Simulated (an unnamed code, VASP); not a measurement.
**MnAu4: VASP beside the unnamed code**

Aim: how closely do two programs agree when they are given the same cell, functional and k mesh? The cell comes out of the VASP series on this material, whose earlier steps may have relaxed, scaled or displaced it; both programs get it as it stands.

Program: the unnamed code. Level of theory: plane waves, with VASP 6.6.1 beside it; relaxation of cell and atoms at PBEsol. Results are calculated unless marked as measured.

## Step 1: Set-up

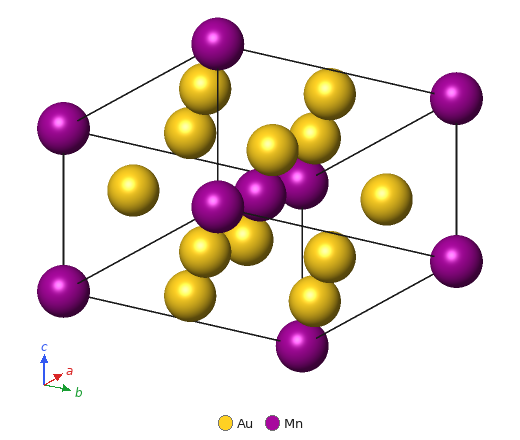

Start, viewed from a free direction; gold yellow, manganese purple. This picture shows the conventional cell, with its axes. Some periodic images of atoms are drawn too.

Structure file:

```xyz
5
Lattice="-3.2191 3.2191 1.9728 3.2191 -3.2191 1.9728 3.2191 3.2191 -1.9728" Properties=species:S:1:pos:R:3 pbc="T T T"
Au    1.3176    3.8729    0.0000
Au    0.6538    1.9015    1.9728
Au    2.5652    1.3176    0.0000
Au    1.9015   -0.6538    1.9728
Mn    0.0000    0.0000    0.0000
```

## Step 2: VASP: relaxation of cell and atoms, PBEsol

The relaxed volume is the usual yardstick between codes: its relative difference is about their pressure difference at one cell divided by the bulk modulus.

Lines of VASP's logs that name or quote its potential files are left out.

INCAR

```
SYSTEM = MnAu4
PREC = Accurate
ENCUT = 450
EDIFF = 1E-06
NELM = 100
ISMEAR = 1
SIGMA = 0.15
LREAL = .FALSE.
ALGO = Normal
GGA = PS
NBANDS = 40
ISPIN = 2
MAGMOM = 0 0 0 0 4
LASPH = .TRUE.
LMAXMIX = 4
LORBIT = 11
LWAVE = .FALSE.
LCHARG = .FALSE.
KPAR = 8
IBRION = 2
NSW = 50
ISIF = 3
EDIFFG = -0.006
```

POSCAR

```
MnAu4
1.0
   -3.2190766950      3.2190766993      1.9727883780
    3.2190766950     -3.2190766993      1.9727883780
    3.2190766993      3.2190766950     -1.9727883780
Au Mn
4 1
Direct
    0.6015582410      0.2046561659      0.8062144070
    0.7953438341      0.6015582410      0.3969020751
    0.2046561659      0.3984417590      0.6030979249
    0.3984417590      0.7953438341      0.1937855930
    0.0000000000      0.0000000000      0.0000000000
```

KPOINTS

```
Automatic mesh
0
Gamma
10 10 10
0 0 0
```

Potentials, in the order of the species: Au and Mn_pv (PBE family, release 64).

Run with:

```console
> mpirun -np 8 vasp_std
```

Numbers of over 12 decimals in the logs are rounded to 6 here.

What it wrote:

```text
[banner, memory and clock lines left out]
running    8 mpi-ranks, on    1 nodes
 distrk:  each k-point on    1 cores,    8 groups
 distr:  one band on    1 cores,    1 groups

 POSCAR found type information on POSCAR AuMn
 POSCAR found :  2 types and       5 ions
|                                                                             |
|           W    W    AA    RRRRR   N    N  II  N    N   GGGG   !!!           |
|           W    W   A  A   R    R  NN   N  II  NN   N  G    G  !!!           |
|           W    W  A    A  R    R  N N  N  II  N N  N  G       !!!           |
|           W WW W  AAAAAA  RRRRR   N  N N  II  N  N N  G  GGG   !            |
|           WW  WW  A    A  R   R   N   NN  II  N   NN  G    G                |
|           W    W  A    A  R    R  N    N  II  N    N   GGGG   !!!           |
|                                                                             |
|     For optimal performance we recommend to set                             |
|       NCORE = 2 up to number-of-cores-per-socket                            |
|     NCORE specifies how many cores store one orbital (NPAR=cpu/NCORE).      |
|     This setting can greatly improve the performance of VASP for DFT.       |
|     The default, NCORE=1 might be grossly inefficient on modern             |
|     multi-core architectures or massively parallel machines. Do your        |
|     Unfortunately you need to use the default for GW and RPA                |
|     calculations (for HF NCORE is supported but not extensively tested      |
|     yet).                                                                   |
|                                                                             |

|                                                                             |
|               ----> ADVICE to this user running VASP <----                  |
|                                                                             |
|     You enforced a specific xc type in the INCAR file but a different       |
|     [... a line on the potential file left out ...]
|     I HOPE YOU KNOW WHAT YOU ARE DOING!                                     |
|                                                                             |

 LDA part: xc-table for (Slater+PW92), standard interpolation
 POSCAR, INCAR and KPOINTS ok, starting setup
 FFT: planning ... GRIDC
 FFT: planning ... GRID_SOFT
 FFT: planning ... GRID
 WAVECAR not read
 entering main loop
       N       E                     dE             d eps       ncg     rms          rms(c)
DAV:   1     0.440598466693E+03    0.44060E+03   -0.26970E+04 24264   0.134E+03
DAV:   2    -0.100105480131E+02   -0.45061E+03   -0.42587E+03 23736   0.357E+02
DAV:   3    -0.277862712335E+02   -0.17776E+02   -0.17443E+02 26192   0.781E+01
DAV:   4    -0.279882757187E+02   -0.20200E+00   -0.20191E+00 25360   0.830E+00
DAV:   5    -0.279916328049E+02   -0.33571E-02   -0.33570E-02 26624   0.110E+00    0.218E+01
DAV:   6    -0.262344379771E+02    0.17572E+01   -0.11605E+01 24400   0.262E+01    0.142E+01
DAV:   7    -0.262121517599E+02    0.22286E-01   -0.97011E+00 25680   0.342E+01    0.135E+01
DAV:   8    -0.256861847491E+02    0.52597E+00   -0.18288E+00 25144   0.907E+00    0.541E+00
DAV:   9    -0.256665558213E+02    0.19629E-01   -0.24169E-01 28560   0.400E+00    0.214E+00
DAV:  10    -0.256810173793E+02   -0.14462E-01   -0.27237E-02 25272   0.125E+00    0.614E-01
DAV:  11    -0.256823665984E+02   -0.13492E-02   -0.46752E-03 26272   0.778E-01    0.154E-01
DAV:  12    -0.256826151153E+02   -0.24852E-03   -0.41576E-04 25888   0.119E-01    0.452E-02
DAV:  13    -0.256826133155E+02    0.17998E-05   -0.27155E-05 26152   0.306E-02    0.236E-02
DAV:  14    -0.256826130637E+02    0.25175E-06   -0.49889E-06 23080   0.165E-02
   1 F= -.25682613E+02 E0= -.25682695E+02  d E =-.256826E+02  mag=     4.0656
 curvature:   0.00 expect dE= 0.000E+00 dE for cont linesearch  0.000E+00
 trial: gam= 0.00000 g(F)=  0.425E-05 g(S)=  0.239E-06 ort = 0.000E+00 (trialstep = 0.100E+01)
 search vector abs. value=  0.449E-05
 reached required accuracy - stopping structural energy minimisation
```

OUTCAR, selected parts (step 2):

```text
ion  position               nearest neighbor table
   1  0.602  0.205  0.806-   4 2.81   4 2.81   5 2.82   5 2.82   2 2.84   3 2.84   3 2.87   2 2.87
                             3 2.87   2 2.87   5 2.88   4 2.94
   2  0.795  0.602  0.397-   3 2.81   3 2.81   5 2.82   5 2.82   1 2.84   4 2.84   4 2.87   1 2.87
                             4 2.87   1 2.87   5 2.88   3 2.94
   3  0.205  0.398  0.603-   2 2.81   2 2.81   5 2.82   5 2.82   4 2.84   1 2.84   1 2.87   4 2.87
                             1 2.87   4 2.87   5 2.88   2 2.94
   4  0.398  0.795  0.194-   1 2.81   1 2.81   5 2.82   5 2.82   3 2.84   2 2.84   2 2.87   3 2.87
                             2 2.87   3 2.87   5 2.88   1 2.94
   5  0.000  0.000  0.000-   1 2.82   4 2.82   1 2.82   4 2.82   3 2.82   2 2.82   2 2.82   3 2.82
                             4 2.88   1 2.88   2 2.88   3 2.88

  LATTYP: Found a body centered tetragonal cell.
 ALAT       =     6.4381533943
 C/A-ratio  =     0.6128429247

 Subroutine GETGRP returns: Found  8 space group operations
 (whereof  8 operations were pure point group operations)

The static configuration has the point symmetry C_4h.

 Found    144 irreducible k-points:

   k-points           NKPTS =    144   k-points in BZ     NKDIM =    144   number of bands    NBANDS=     40

   dimension x,y,z NGX =    36 NGY =   36 NGZ =   36
   dimension x,y,z NGXF=    72 NGYF=   72 NGZF=   72

   ENCUT  =  450.0 eV  33.07 Ry    5.75 a.u.   8.58  8.58  8.58*2*pi/ulx,y,z

   NELECT =      57.0000    total number of electrons

 k-points in reciprocal lattice and weights: Automatic mesh
   0.00000000  0.00000000  0.00000000       0.001
   0.10000000 -0.00000000 -0.00000000       0.008
   0.20000000 -0.00000000 -0.00000000       0.008
   0.30000000  0.00000000 -0.00000000       0.008
   0.40000000  0.00000000 -0.00000000       0.008
   0.50000000  0.00000000 -0.00000000       0.004
   0.10000000  0.10000000 -0.00000000       0.008
   0.20000000  0.10000000 -0.00000000       0.008
  -0.10000000 -0.20000000  0.00000000       0.008
[...]
-0.40000000 -0.40000000  0.40000000       0.002
   0.50000000  0.50000000  0.50000000       0.001

 average (electrostatic) potential at core
       1 -64.2927       2 -64.2927       3 -64.2927       4 -64.2927       5 -65.2480

 E-fermi :   9.3424

 spin component 1
 k-point     1 :       0.0000    0.0000    0.0000
  band No.  band energies     occupation
    ...
     25       7.0960      1.00000
     26       7.1436      1.00000
     27       7.2169      1.00000
     28       7.6730      1.00000
     29       7.6730      1.00000
     30      10.5333     -0.00000
     31      11.1032     -0.00000
     32      11.1032     -0.00000
     33      11.8141     -0.00000
     34      16.6592      0.00000
    ...

 k-point     2 :       0.1000   -0.0000   -0.0000
  band No.  band energies     occupation
    ...
     25       6.8558      1.00000
     26       7.2734      1.00000
     27       7.3612      1.00000
     28       7.6486      1.00000
     29       7.6874      1.00000
     30      10.2700     -0.00000
     31      10.7786     -0.00000
     32      11.7466     -0.00000
     33      12.4412      0.00000
     34      14.8367      0.00000
    ...

 k-point     3 :       0.2000   -0.0000   -0.0000
  band No.  band energies     occupation
    ...
     25       6.7551      1.00000
     26       7.3128      1.00000
     27       7.4800      1.00000
     28       7.5727      1.00000
     29       7.6244      1.00000
     30      10.0360     -0.00000
     31      10.3977     -0.00000
     32      12.5159      0.00000
     33      12.9217      0.00000
     34      13.4671      0.00000
    ...

 k-point     4 :       0.3000    0.0000   -0.0000
  band No.  band energies     occupation
    ...
     25       6.8075      1.00000
     26       7.1694      1.00000
     27       7.3826      1.00000
     28       7.5140      1.00000
     29       7.5887      1.00000
     30       9.6607     -0.00528
     31      10.1885     -0.00000
     32      10.6082     -0.00000
     33      12.2071     -0.00000
     34      13.3591      0.00000
    ...

 k-point     5 :       0.4000    0.0000   -0.0000
  band No.  band energies     occupation
    ...
     27       7.2368      1.00000
     28       7.4680      1.00000
     29       7.5735      1.00000
     30       8.8228      1.00001
     31       8.9543      1.00078
     32      10.5393     -0.00000
     33      11.4637     -0.00000
     34      12.8812      0.00000
     35      14.7235      0.00000
     36      15.3737      0.00000
    ...

 k-point     6 :       0.5000    0.0000   -0.0000
  band No.  band energies     occupation
    ...
     27       7.5355      1.00000
     28       7.6390      1.00000
     29       7.6529      1.00000
     30       7.9813      1.00000
     31       8.1339      1.00000
     32      10.9048     -0.00000
     33      10.9868     -0.00000
     34      12.7417      0.00000
     35      14.8968      0.00000
     36      15.0053      0.00000
    ...

  Total       -0.0031011     -0.0031011      0.0023466      0.0000002      0.0000000      0.0000000
  in kB       -0.0607607     -0.0607607      0.0459778      0.0000031      0.0000000      0.0000000
  external PRESSURE =      -0.0251812 kB  Pullay stress =       0.0000000 kB

  energy-cutoff  :      450.00
  volume of cell :       81.77
      direct lattice vectors                 reciprocal lattice vectors
    -3.219076695  3.219076699  1.972788378     0.000000000  0.155324041  0.253448371
     3.219076695 -3.219076699  1.972788378     0.155324041 -0.000000000  0.253448371
     3.219076699  3.219076695 -1.972788378     0.155324041  0.155324041  0.000000000

 POSITION                                       TOTAL-FORCE (eV/Angst)
 -----------------------------------------------------------------------------------
      1.31761      3.87292     -0.00000         0.004695      0.000077     -0.000000
      0.65385      1.90147      1.97279         0.000077     -0.004695      0.000000
      2.56523      1.31761      0.00000        -0.000077      0.004695      0.000000
      1.90147     -0.65385      1.97279        -0.004695     -0.000077      0.000000
      0.00000      0.00000      0.00000         0.000000     -0.000000     -0.000000
 -----------------------------------------------------------------------------------
    total drift:                               -0.000000     -0.000000      0.000000

  FREE ENERGIE OF THE ION-ELECTRON SYSTEM (eV)
  ---------------------------------------------------
  free  energy   TOTEN  =       -25.6826130637 eV

  energy  without entropy=      -25.6828580611  energy(sigma->0) =      -25.68269473

 reached required accuracy - stopping structural energy minimisation

 total charge
# of ion       s       p       d       tot
------------------------------------------
    1        0.586   0.407   8.710   9.703
    2        0.586   0.407   8.710   9.703
    3        0.586   0.407   8.710   9.703
    4        0.586   0.407   8.710   9.703
    5        0.255   6.202   4.952  11.409
--------------------------------------------------
tot          2.599   7.828  39.793  50.220

 magnetization (x)
# of ion       s       p       d       tot
------------------------------------------
    1       -0.019  -0.016   0.054   0.019
    2       -0.019  -0.016   0.054   0.019
    3       -0.019  -0.016   0.054   0.019
    4       -0.019  -0.016   0.054   0.019
    5        0.028   0.023   3.825   3.876
--------------------------------------------------
tot         -0.048  -0.040   4.041   3.953

[... 6 further parts left out ...]
```

CONTCAR:

```
MnAu4
   1.00000000000000
    -3.2190766950000000    3.2190766993000000    1.9727883780000000
     3.2190766950000000   -3.2190766993000000    1.9727883780000000
     3.2190766993000000    3.2190766950000000   -1.9727883780000000
  Au              Mn
     4     1
Direct
     0.6015582409999993    0.2046561658999977    0.8062144069999988
     0.7953438341000023    0.6015582409999993    0.3969020751000016
     0.2046561658999977    0.3984417590000007    0.6030979248999984
     0.3984417590000007    0.7953438341000023    0.1937855930000012
     0.0000000000000000    0.0000000000000000    0.0000000000000000
```

(Part 1 of 2 ends here.)

[Lines on the potential files, build, host, timing and source positions are cut from VASP's logs without a mark.]

[Logs are printed without paths, hosts, clocks, repeated set-up lines and the standing remarks that a program may print on its own settings, such as how far it seeks lower states.]

[Hosts, paths, dates, database ids (printed as entryN), source tags and the programs' standing remarks are cut or masked in the printed files.]
